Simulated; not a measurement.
# C2H3F2N: single points with varied inputs, part 2 of 2

Gaussian basis; the settings change from run to run. The steps go on from the part before.

### 7 HF/STO-3G

Options: charge -1, multiplicity 2, restricted open-shell orbitals.

in.yaml

```yaml
crystal:
  periodic: [false, false, false]
  atoms:
    - {symbol: N, position_ang: [-1.229514, 0.897474, 0.254275]}
    - {symbol: C, position_ang: [-0.122577, 0.523140, -0.212947]}
    - {symbol: C, position_ang: [0.420659, -0.818554, 0.184304]}
    - {symbol: F, position_ang: [0.610871, -1.571759, -0.927936]}
    - {symbol: F, position_ang: [1.633355, -0.654791, 0.770105]}
    - {symbol: H, position_ang: [-1.485896, 1.822070, -0.090479]}
    - {symbol: H, position_ang: [0.510639, 1.092093, -0.903766]}
    - {symbol: H, position_ang: [-0.245235, -1.346773, 0.870544]}
basis:
  gaussian: {orbitals: STO-3G}
total_charge: -1
magnetization: {spin_polarized: false, initial_magnetization: 1}
hamiltonian: {xc: {name: HF}}
```

Launch:

```console
$ dft run in.yaml --threads 2 --pin off --events-out ev --progress --plain --max-ram 4352MiB
```

The log of the run:

```text
Functional definition: HF
  name "HF"
  cite "Fock, Z. Phys. 61, 126 (1930) doi:10.1007/BF01340294"
  parent pbe
  exchange = exact_x
  correlation = 0
402 factors; integrals over basis functions are off by at most 3.1e-5 eV
mean field evaluation 1: about -8868.4700 eV, gradient 3.5e1 eV
mean field evaluation 2: about -8868.7565 eV, gradient 3.6e1 eV
mean field evaluation 4: about -8873.2596 eV, gradient 2.1e0 eV
mean field evaluation 8: about -8873.3045 eV, gradient 2.0e-1 eV
mean field evaluation 16: about -8599.0081 eV, gradient 1.7e2 eV
mean field -8873.30488501 eV, -326.0879399820 hartree, gradient 9.9e-6 eV, S^2 0.750000; 0 other end points of the search recorded, 0 dependent functions left out
reference -8873.30488501 eV, -326.0879399820 hartree; 21, 20 occupied and 7, 8 virtual orbitals, 402 factors
Total energy: -8873.30488501 eV, -326.0879399820 hartree
```

It took 0.15 s on 2 threads of Arm Neoverse V2, shared host.

### 8 B3LYP5/def2-mTZVPP

Set apart from the defaults: atoms shaken by 0.08 Å, high accuracy.

in.yaml

```yaml
crystal:
  periodic: [false, false, false]
  atoms:
    - {symbol: N, position_ang: [-1.239323, 0.970615, 0.278820]}
    - {symbol: C, position_ang: [-0.150019, 0.401688, -0.406666]}
    - {symbol: C, position_ang: [0.517179, -0.968473, 0.072322]}
    - {symbol: F, position_ang: [0.464479, -1.537164, -0.775079]}
    - {symbol: F, position_ang: [1.751905, -0.670577, 0.849963]}
    - {symbol: H, position_ang: [-1.549149, 1.622081, -0.122790]}
    - {symbol: H, position_ang: [0.621499, 1.063178, -0.967850]}
    - {symbol: H, position_ang: [-0.336976, -1.388365, 0.955177]}
basis:
  gaussian: {orbitals: def2-mTZVPP}
hamiltonian: {xc: {name: B3LYP5}}
accuracy: high
```

Same command.

The log of the run:

```text
Functional definition: B3LYP5
  name "B3LYP5"
  cite "Stephens, Devlin, Chabalowski & Frisch, J. Phys. Chem. 98, 11623 (1994) doi:10.1021/j100096a001"
  cite "Becke, Phys. Rev. A 38, 3098 (1988) doi:10.1103/PhysRevA.38.3098"
  cite "Lee, Yang & Parr, Phys. Rev. B 37, 785 (1988) doi:10.1103/PhysRevB.37.785"
  cite "Vosko, Wilk & Nusair, Can. J. Phys. 58, 1200 (1980) doi:10.1139/p80-159"
  parameter a0 = 0.2
  parameter ax = 0.72
  parameter ac = 0.81
  exchange = (1 - a0 - ax)*slater_x + ax*b88_x + a0*exact_x
  correlation = (1 - ac)*vwn5_c + ac*lyp_c
2602 factors; integrals over basis functions are off by at most 5.5e-9 eV
mean field evaluation 1: about -9029.9904 eV, gradient 6.4e1 eV
mean field evaluation 2: about -9011.7234 eV, gradient 1.1e2 eV
mean field evaluation 4: about -9037.3136 eV, gradient 7.3e0 eV
mean field evaluation 8: about -9037.6061 eV, gradient 1.4e0 eV
mean field evaluation 16: about -9037.6095 eV, gradient 3.9e-4 eV
mean field -9037.60951636 eV, -332.1260238144 hartree, gradient 2.3e-8 eV, S^2 0.000000; 0 other end points of the search recorded, 0 dependent functions left out
reference -9037.60955101 eV, -332.1260250877 hartree; 20, 20 occupied and 105, 105 virtual orbitals, 2602 factors
Total energy: -9037.60955101 eV, -332.1260250877 hartree
```

It took 6 s on 2 threads of Arm Neoverse V2, shared host; peak memory 0.52 GiB.

### 9 r2SCAN/def2-SVP

Options: unrestricted orbitals, finite nuclei, rVV10 dispersion.

in.yaml

```yaml
crystal:
  periodic: [false, false, false]
  atoms:
    - {symbol: N, position_ang: [-1.229514, 0.897474, 0.254275]}
    - {symbol: C, position_ang: [-0.122577, 0.523140, -0.212947]}
    - {symbol: C, position_ang: [0.420659, -0.818554, 0.184304]}
    - {symbol: F, position_ang: [0.610871, -1.571759, -0.927936]}
    - {symbol: F, position_ang: [1.633355, -0.654791, 0.770105]}
    - {symbol: H, position_ang: [-1.485896, 1.822070, -0.090479]}
    - {symbol: H, position_ang: [0.510639, 1.092093, -0.903766]}
    - {symbol: H, position_ang: [-0.245235, -1.346773, 0.870544]}
basis:
  gaussian: {orbitals: def2-SVP, nuclear_model: gaussian}
magnetization: {spin_polarized: true, initial_magnetization: 0}
hamiltonian: {xc: {name: r2SCAN}, dispersion: rvv10}
output: {forces: true}
```

The command is unchanged.

The log of the run:

```text
Functional definition: r2SCAN+rVV10
  name "r2SCAN+rVV10"
  cite "Furness, Kaplan, Ning, Perdew & Sun, J. Phys. Chem. Lett. 11, 8208 (2020) doi:10.1021/acs.jpclett.0c02405"
  cite "Furness, Kaplan, Ning, Perdew & Sun, J. Phys. Chem. Lett. 11, 9248 (2020) doi:10.1021/acs.jpclett.0c03077"
  cite "Vydrov & Van Voorhis, J. Chem. Phys. 133, 244103 (2010) doi:10.1063/1.3521275"
  cite "Sabatini, Gorni & de Gironcoli, Phys. Rev. B 87, 041108(R) (2013) doi:10.1103/PhysRevB.87.041108"
  cite "Ning et al., Phys. Rev. B 106, 075422 (2022) doi:10.1103/PhysRevB.106.075422"
  parent "r2scan"
  parameter k0 = 0.174
  parameter k1 = 0.065
  parameter a1 = 4.9479
  exchange = r2scan_x(k0 = k0, k1 = k1, a1 = a1)
  correlation = r2scan_c + rvv10(11.95, 0.0093)
958 factors; their error is unknown
mean field evaluation 1: about -9028.5554 eV, gradient 3.2e1 eV
mean field evaluation 2: about -9023.0121 eV, gradient 4.6e1 eV
mean field evaluation 4: about -9032.7490 eV, gradient 1.7e0 eV
mean field evaluation 8: about -9032.7660 eV, gradient 7.7e-2 eV
mean field evaluation 16: about -9032.6986 eV, gradient 4.8e-5 eV
mean field -9032.69857662 eV, -331.9455501076 hartree, gradient 4.8e-5 eV, S^2 0.000000; 0 other end points of the search recorded, 0 dependent functions left out
the calculation of the forces begins
reference -9032.69858374 eV, -331.9455503696 hartree; 20, 20 occupied and 65, 65 virtual orbitals, 958 factors
Total energy: -9032.69858374 eV, -331.9455503696 hartree
Atom 0 at    -1.229514     0.897474     0.254275 Å, force    -0.613940    -0.074415     0.411721 eV/Å
Atom 1 at    -0.122577     0.523140    -0.212947 Å, force     0.259969    -0.325672     0.018251 eV/Å
Atom 2 at     0.420659    -0.818554     0.184304 Å, force     0.201160     0.064479    -0.156110 eV/Å
Atom 3 at     0.610871    -1.571759    -0.927936 Å, force     0.004008    -0.064481    -0.185686 eV/Å
Atom 4 at     1.633355    -0.654791     0.770105 Å, force     0.163208     0.077574     0.077882 eV/Å
Atom 5 at    -1.485896     1.822070    -0.090479 Å, force    -0.045231     0.283086    -0.126010 eV/Å
Atom 6 at     0.510639     1.092093    -0.903766 Å, force     0.314725     0.178965    -0.286598 eV/Å
Atom 7 at    -0.245235    -1.346773     0.870544 Å, force    -0.283899    -0.139536     0.246551 eV/Å
Dipole moment:    -0.104289     0.341461    -0.122287 e Å
```

Run time: 6 s. Hardware: 2 threads of Arm Neoverse V2, shared host.

Largest force 0.743 eV/Å, dipole 1.81 D, ⟨S²⟩ 0.000.

### 10 wPBEh/def2-mTZVPP

in.yaml, as its differences from that of step 9:

```diff
@@ -12,5 +12,4 @@
 basis:
-  gaussian: {orbitals: def2-SVP, nuclear_model: gaussian}
-magnetization: {spin_polarized: true, initial_magnetization: 0}
-hamiltonian: {xc: {name: r2SCAN}, dispersion: rvv10}
+  gaussian: {orbitals: def2-mTZVPP}
+hamiltonian: {xc: {name: wPBEh}}
 output: {forces: true}
```

Launched as before.

The log of the run:

```text
Functional definition: wPBEh
  name "wPBEh"
  cite "Heyd, Scuseria & Ernzerhof, J. Chem. Phys. 118, 8207 (2003) doi:10.1063/1.1564060"
  cite "Krukau, Vydrov, Izmaylov & Scuseria, J. Chem. Phys. 125, 224106 (2006) doi:10.1063/1.2404663"
  cite "Heyd & Scuseria, J. Chem. Phys. 120, 7274 (2004) doi:10.1063/1.1668634"
  cite "Ernzerhof & Perdew, J. Chem. Phys. 109, 3313 (1998) doi:10.1063/1.476928"
  cite "Perdew, Burke & Ernzerhof, Phys. Rev. Lett. 77, 3865 (1996) doi:10.1103/PhysRevLett.77.3865"
  parent pbe
  parameter a = 0.25
  parameter omega = 0.11/bohr
  exchange = wpbe_x - a*pbe_x_sr(omega) + a*exact_x_sr(omega)
  correlation = pbe_c
1022 factors; their error is unknown
74 factors; integrals over basis functions are off by at most 2.9e-7 eV
mean field evaluation 1: about -9036.0854 eV, gradient 5.1e1 eV
mean field evaluation 2: about -9031.6705 eV, gradient 6.7e1 eV
mean field evaluation 4: about -9040.8039 eV, gradient 3.0e0 eV
mean field evaluation 8: about -9040.8413 eV, gradient 2.7e-1 eV
mean field evaluation 16: about -9040.8414 eV, gradient 6.0e-5 eV
mean field -9040.84144642 eV, -332.2447950535 hartree, gradient 6.0e-5 eV, S^2 0.000000; 0 other end points of the search recorded, 0 dependent functions left out
the calculation of the forces begins
reference -9040.84147001 eV, -332.2447959204 hartree; 20, 20 occupied and 105, 105 virtual orbitals, 1022 factors
Total energy: -9040.84147001 eV, -332.2447959204 hartree
Atom 0 at    -1.229514     0.897474     0.254275 Å, force    -0.059324     0.022252     0.023866 eV/Å
Atom 1 at    -0.122577     0.523140    -0.212947 Å, force     0.074806     0.010537    -0.051151 eV/Å
Atom 2 at     0.420659    -0.818554     0.184304 Å, force    -0.208111     0.059708     0.093163 eV/Å
Atom 3 at     0.610871    -1.571759    -0.927936 Å, force     0.020728    -0.109496    -0.160064 eV/Å
Atom 4 at     1.633355    -0.654791     0.770105 Å, force     0.171613     0.025079     0.089681 eV/Å
Atom 5 at    -1.485896     1.822070    -0.090479 Å, force    -0.001641    -0.003152     0.002311 eV/Å
Atom 6 at     0.510639     1.092093    -0.903766 Å, force    -0.009766     0.007215     0.002467 eV/Å
Atom 7 at    -0.245235    -1.346773     0.870544 Å, force     0.011695    -0.012142    -0.000272 eV/Å
Dipole moment:    -0.099215     0.341095    -0.125214 e Å
```

Wall time 2.2 s (2 threads of Arm Neoverse V2, shared host).

Largest force 0.236 eV/Å, dipole 1.81 D.

### 11 All runs side by side

```tsv
level	charge	multiplicity	geometry	functions	energy (eV)	time
SVWN5/6-31G*	0	1	relaxed, point charge	81	-8979.565	0.5 s
SVWN5/pcseg-2	0	3	shaken	192	-8985.637	19 s
revPBE0/cc-pVTZ-DK	1	2	relaxed	192	-9040.420	5 s
B2PLYP/def2-TZVPD	0	1	relaxed	218	-9043.890	15 s
r2SCANh/def2-mTZVP	0	1	relaxed	104	-9044.410	1.4 s
HF/STO-3G	-1	2	relaxed	28	-8873.305	0.15 s
B3LYP5/def2-mTZVPP	0	1	shaken	125	-9037.610	6 s
r2SCAN/def2-SVP	0	1	relaxed	85	-9032.699	6 s
wPBEh/def2-mTZVPP	0	1	relaxed	125	-9040.841	2.2 s
```

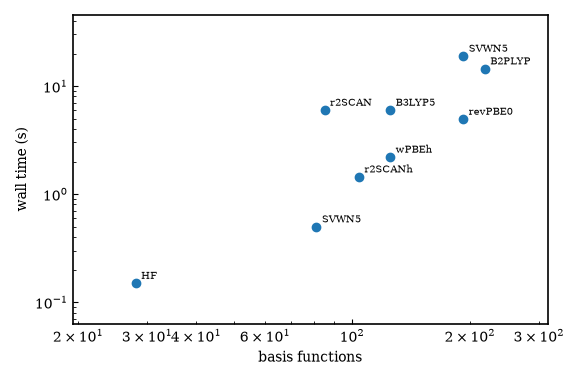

Wall time against the number of basis functions (shared host).

### 12 Summary of results

This closing draws on all 2 parts.

| quantity | value |
| --- | --- |
| runs | 9 |
| quickest | HF/STO-3G, 0.15 s |
| slowest | SVWN5/pcseg-2, 19 s |
| spread of total energies, same state and geometry | 11.7 eV |
| dipole, same state and geometry | 1.81 to 1.85 D |

Run time spans a factor of 127, from HF/STO-3G to SVWN5/pcseg-2. The jobs differ in tasks and options as well as level. The totals spread over 12 eV; they can't be compared across methods or bases. At the PBE0-D4/def2-TZVP geometry and in the same state, runs without warnings or point charges leave forces up to 0.74 eV/Å (r2SCAN/def2-SVP). At that geometry and state the dipole changes by 2 % between the lowest and highest value.
